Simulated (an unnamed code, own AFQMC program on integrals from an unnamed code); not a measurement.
# SiGeH₂ (singlet): AFQMC on the coupled-cluster ladder at distance Ge2–H4 = 2.448 Å, cc-pVDZ, part 2 of 2

unnamed code, Gaussian basis, and an in-house AFQMC program on its integrals; all values are calculated; cc-pVDZ, frozen cores.

## 13. CCSD(T) on UHF

The input, in.yaml:

```yaml
crystal:
  periodic: [false, false, false]
  atoms:
    - {symbol: Si, position_ang: [0.000000, -0.006931, 1.574428]}
    - {symbol: Ge, position_ang: [0.000000, -0.026863, -0.576165]}
    - {symbol: H, position_ang: [0.000000, 1.323622, 0.530962]}
    - {symbol: H, position_ang: [0.000000, 0.805511, -2.878307]}
basis:
  gaussian: {orbitals: cc-pVDZ}
magnetization: {spin_polarized: true, initial_magnetization: 0}
correlation: {method: ccsd_t, electrons: outside_noble_gas, hamiltonian_folder: ham}
```

Run with:

```bash
$ dft run in.yaml --threads 1 --pin off --events-out ev --progress --plain --max-ram 1382MiB
```

Log, cut to the lines that bear on the results:

```text
Functional definition: HF
  name "HF"
  cite "Fock, Z. Phys. 61, 126 (1930) doi:10.1007/BF01340294"
  parent pbe
[...]
599 factors; integrals over basis functions are off by at most 1.3e-3 eV
[...]
mean field -64362.09077773 eV, -2365.2632098897 hartree, gradient 2.8e-6 eV, S^2 1.143846; 26 other end points of the search recorded, 0 dependent functions left out
determinant -64362.09077773 eV, -2365.2632098897 hartree, with singles and doubles -64367.52970167 eV, -2365.4630866577 hartree
determinant -64362.08324431 eV, -2365.2629330416 hartree, with singles and doubles -64367.52741177 eV, -2365.4630025053 hartree
determinant -64361.78757600 eV, -2365.2520674316 hartree, with singles and doubles -64366.80028129 eV, -2365.4362809533 hartree
determinant -64360.03246304 eV, -2365.1875682197 hartree, with singles and doubles -64365.05491891 eV, -2365.3721400686 hartree
[...]
determinant -64358.65128597 eV, -2365.1368108986 hartree, with singles and doubles -64364.64651751 eV, -2365.3571315940 hartree
determinant -64362.09077773 eV, -2365.2632098897 hartree, with singles and doubles -64367.62041386 eV, -2365.4664202692 hartree
determinant -64362.08324431 eV, -2365.2629330416 hartree, with singles and doubles -64367.61486422 eV, -2365.4662163239 hartree
19 core orbitals not correlated: weight in the atoms' cores, before any rotation towards them, 0.999 or more for the frozen orbitals, at most 0.000 for the correlated occupied ones
reference -64362.08324431 eV, -2365.2629330416 hartree; 5, 5 occupied and 31, 31 virtual orbitals, 599 factors
second order -4.21317579 eV of doubles, -0.00000000 eV of singles
cycle   1  -5.53161912 eV  change    7.9e-7 eV  update   4.6e-6
perturbative correction -0.38281906 eV, -0.0140683410 hartree
WARN: the results are in doubt because among natural orbitals full CI differs from the method by -0.096 eV
Total energy: -64367.99768249 eV, -2365.4802846357 hartree
In doubt: among natural orbitals full CI differs from the method by -0.096 eV
```

Run time: 20 s. Hardware: 1 thread of Arm Neoverse V2, shared host.

From the report: ⟨S²⟩ of the determinant 1.121 (pure singlet: 0.00); correlation -5.9144 eV; T1 0.093; largest double amplitude 0.15. The determinant is far from a pure spin state, so its energy mixes those of several spin states (harmless only where they are near-degenerate, as at dissociation). The program marks this result as in doubt; its last lines say why.

This run also writes the integrals to the folder ham.

## 14. CCSDT(Q) on UHF

Changes to in.yaml since step 13:

```diff
@@ -10,2 +10,2 @@
 magnetization: {spin_polarized: true, initial_magnetization: 0}
-correlation: {method: ccsd_t, electrons: outside_noble_gas, hamiltonian_folder: ham}
+correlation: {method: ccsdt_q, electrons: outside_noble_gas}
```

Same command.

Log, cut to the lines that bear on the results:

```text
Functional definition: HF
  name "HF"
  cite "Fock, Z. Phys. 61, 126 (1930) doi:10.1007/BF01340294"
  parent pbe
[...]
1083 factors; integrals over basis functions are off by at most 1.6e-7 eV
[...]
mean field -64362.09088115 eV, -2365.2632136903 hartree, gradient 2.9e-6 eV, S^2 1.143861; 26 other end points of the search recorded, 0 dependent functions left out
determinant -64362.09088115 eV, -2365.2632136903 hartree, with singles and doubles -64367.52980316 eV, -2365.4630903874 hartree
determinant -64362.08333559 eV, -2365.2629363961 hartree, with singles and doubles -64367.52751594 eV, -2365.4630063334 hartree
determinant -64361.78767042 eV, -2365.2520709014 hartree, with singles and doubles -64366.80038484 eV, -2365.4362847586 hartree
determinant -64360.03255346 eV, -2365.1875715426 hartree, with singles and doubles -64365.05503456 eV, -2365.3721443187 hartree
[...]
determinant -64358.65139036 eV, -2365.1368147349 hartree, with singles and doubles -64364.65178319 eV, -2365.3573251044 hartree
determinant -64362.09088115 eV, -2365.2632136903 hartree, with singles and doubles -64367.62051588 eV, -2365.4664240184 hartree
determinant -64362.08333559 eV, -2365.2629363961 hartree, with singles and doubles -64367.61496762 eV, -2365.4662201236 hartree
19 core orbitals not correlated: weight in the atoms' cores, before any rotation towards them, 0.999 or more for the frozen orbitals, at most 0.000 for the correlated occupied ones
reference -64362.08333559 eV, -2365.2629363961 hartree; 5, 5 occupied and 31, 31 virtual orbitals, 1083 factors
second order -4.21320553 eV of doubles, -0.00000000 eV of singles
cycle   1  -4.77453695 eV  change   -5.6e-1 eV  update   1.2e-1
[...]
cycle  29  -6.08225635 eV  change   -3.9e-7 eV  update   2.0e-7
perturbative correction -0.06381440 eV, -0.0023451360 hartree
Total energy: -64368.22940634 eV, -2365.4888003301 hartree
```

Wall time 43 s (1 thread of Arm Neoverse V2, shared host); peak memory 0.31 GiB.

From the report: ⟨S²⟩ of the determinant 1.121 (pure singlet: 0.00); correlation -6.1461 eV; T1 0.125; largest double amplitude 0.27. The determinant is far from a pure spin state, so its energy mixes those of several spin states (harmless only where they are near-degenerate, as at dissociation).

## 15. Phaseless AFQMC, single-determinant trial on UHF

It reads the integrals that the CCSD(T) run on this determinant wrote.

Run with:

```bash
$ afqmc ham --method phaseless --trial hf --walkers 120 --populations 1 --least-time 40 --time-step 0.005 --steps-per-block 20 --equilibration-blocks 160 --max-blocks 600 --target-error 0.00228 --factor-cut 1e-05 --start spin_pure --seed 8789 --taylor-order 6
```

Log:

```text
orbitals 36  electrons 5 5  factors 279 of 599
reference energy -2365.26293304 Eh
CCSD correlation -0.20328281 Eh in 17 cycles, weight of the determinant in the CISD state 0.6701
energy of the start -2365.281261 Eh
 block  time / (1/Eh)  mean weight  energy / Eh
     1     0.100  1.0018  -2365.307539
     2     0.200  1.0012  -2365.330062
     3     0.300  1.0020  -2365.347981
     4     0.400  0.9998  -2365.364973
     5     0.500  1.0017  -2365.374033
     6     0.600  1.0005  -2365.379445
     7     0.700  1.0016  -2365.392479
     8     0.800  0.9993  -2365.407048
     9     0.900  1.0009  -2365.413804
    10     1.000  0.9998  -2365.413869
    15     1.500  0.9996  -2365.424489
    29     2.900  1.0008  -2365.466098
    43     4.300  0.9993  -2365.493607
    57     5.700  1.0004  -2365.499889
    71     7.100  0.9986  -2365.520221
    85     8.500  1.0009  -2365.510353
    99     9.900  1.0011  -2365.495086
   113    11.300  0.9998  -2365.485132
   127    12.700  0.9992  -2365.502550
   141    14.100  1.0003  -2365.494509
   155    15.500  1.0006  -2365.489995
   169    16.900  1.0004  -2365.490157
   183    18.300  0.9999  -2365.501224
   197    19.700  0.9998  -2365.485976
   211    21.100  0.9991  -2365.518796
   225    22.500  0.9995  -2365.491726
   239    23.900  1.0013  -2365.470025
   253    25.300  1.0005  -2365.483707
   267    26.700  1.0004  -2365.497114
   281    28.100  1.0012  -2365.491743
   295    29.500  1.0012  -2365.487792
   309    30.900  1.0005  -2365.482236
   323    32.300  1.0003  -2365.469336
   337    33.700  1.0004  -2365.482640
   351    35.100  1.0002  -2365.477969
   365    36.500  0.9996  -2365.478289
   379    37.900  1.0004  -2365.505892
   393    39.300  1.0003  -2365.476205
   407    40.700  1.0016  -2365.471290
   421    42.100  0.9989  -2365.490178
   435    43.500  0.9989  -2365.479705
   449    44.900  0.9990  -2365.496866
   463    46.300  1.0005  -2365.510549
   477    47.700  0.9990  -2365.477519
   491    49.100  0.9988  -2365.492415
   505    50.500  1.0000  -2365.490917
   519    51.900  0.9989  -2365.489838
   533    53.300  0.9994  -2365.485699
   547    54.700  1.0005  -2365.499865
blocks merged  error / Eh  count
     1  0.000681  400
     2  0.000930  200
     4  0.001226  100
     8  0.001603  50
    16  0.001909  25
    32  0.002088  12
energy -2365.487425 +/- 0.001909 Eh
```

Energy -64368.1920 ± 0.0519 eV. Caveats: constraint bias not in the error; large difference.

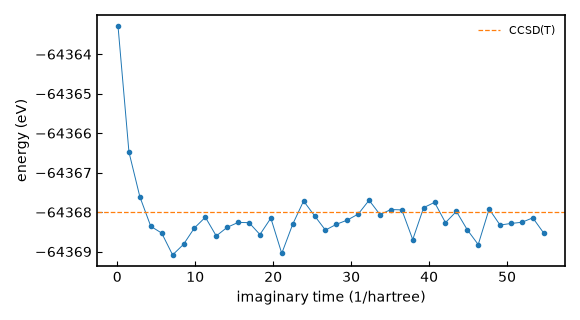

Block energies along the walk.

## 16. AFQMC on the ladder

On the RHF determinant, counted from CCSDT(Q) (a yardstick, not exact):

```tsv
level	energy (eV)	from CCSDT(Q) (kcal/mol)	statistical error (kcal/mol)
HF	-64361.1880	+162.50	
MP2	-64366.6399	+36.78	
CCSD	-64367.7060	+12.19	
CCSD(T)	-64368.1479	+2.00	
CCSDT(Q)	-64368.2346	0.00	
Phaseless AFQMC, CISD trial, step 0.005, 60 walkers	-64368.1128	+2.81	0.72
Phaseless AFQMC, single-determinant trial, step 0.005, 120 walkers	-64367.9844	+5.77	1.81
```

On the UHF determinant, counted from CCSDT(Q) (a yardstick, not exact):

```tsv
level	energy (eV)	from CCSDT(Q) (kcal/mol)	statistical error (kcal/mol)
HF	-64362.0832	+141.73	
MP2	-64366.2964	+44.58	
CCSD	-64367.6149	+14.17	
CCSD(T)	-64367.9977	+5.34	
CCSDT(Q)	-64368.2294	0.00	
Phaseless AFQMC, single-determinant trial, step 0.005, 120 walkers	-64368.1920	+0.86	1.20
```

The functionals' totals stand on their own zeros and serve differences with other points: PBE -64410.732 eV; r2SCAN -64422.033 eV; PBE0 -64412.538 eV; B3LYP -64424.927 eV; wB97M-V -64418.999 eV; B2PLYP -64408.043 eV.

## 17. Outcome

This closing draws on all 2 parts.

| quantity | value |
| --- | --- |
| CCSD(T) on RHF from CCSDT(Q) | +2.00 kcal/mol |
| Phaseless AFQMC, CISD trial on RHF from CCSDT(Q) | +2.81 ± 0.72 kcal/mol |
| Phaseless AFQMC, single-determinant trial on RHF from CCSDT(Q) | +5.77 ± 1.81 kcal/mol |
| CCSD(T) on UHF from CCSDT(Q) | +5.34 kcal/mol |
| Phaseless AFQMC, single-determinant trial on UHF from CCSDT(Q) | +0.86 ± 1.20 kcal/mol |

In words: On RHF the phaseless walk with the CISD trial lies +2.81 kcal/mol from CCSDT(Q), 4 times its error bar. Error bars are statistical and leave out the constraint, the time step and what remains of the start.
